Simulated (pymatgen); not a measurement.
# FeBiO₃: X-ray and neutron lines compared

FeBiO₃ (space group R3c, No. 161), with a = 5.588 Å and c = 13.867 Å. The two patterns below are simulations from the same structure, for Mo Kα radiation (0.7107 Å) and neutrons of 2.52 Å (without magnetic scattering). The axis d doesn’t depend on the wavelength, so lines of the same planes stand at the same place.

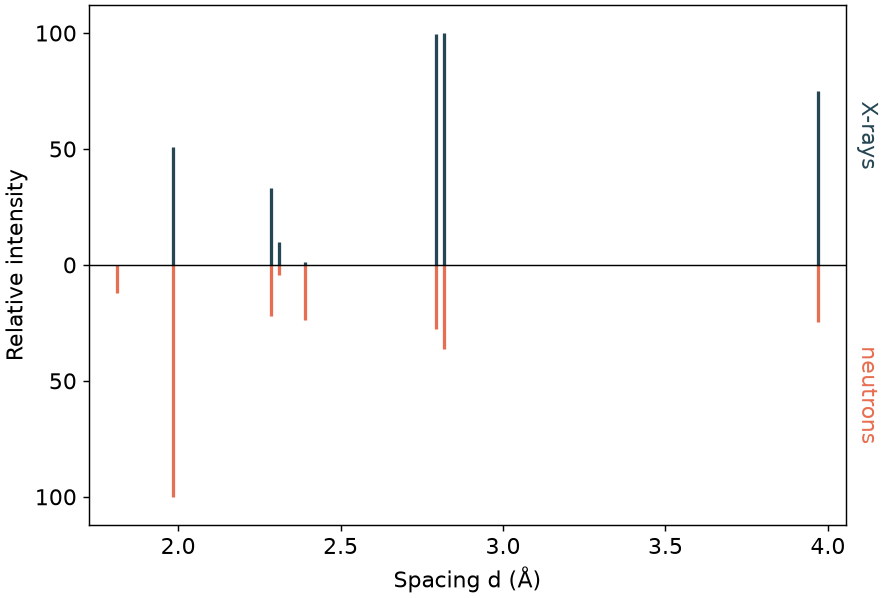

In the range that both cover, (104) (d = 2.818 Å) is the strongest line with X-rays and (024) (d = 1.984 Å) with neutrons. (024) goes from 51 % with X-rays to 100 % with neutrons. (110) goes from 100 % with X-rays to 27 % with neutrons. X-rays scatter from electrons, so Bi with 83 of them outweighs O with 8, and the atoms' scattering falls off towards small d. Neutrons scatter from nuclei, without such a fall-off, and with scattering lengths that have nothing to do with the number of electrons: 8.5 fm for Bi, 9.4 fm for Fe and 5.8 fm for O. Both patterns are scaled to their strongest line in the range shown; lines under about 0.5 % are missing.

Run times and hardware (pymatgen, FeBiO3), all on 1 thread of Arm Neoverse N1, shared host:

| run | wall time |
| --- | --- |
| X-ray powder pattern | 2.2 s |
| neutron powder pattern | 2.2 s |
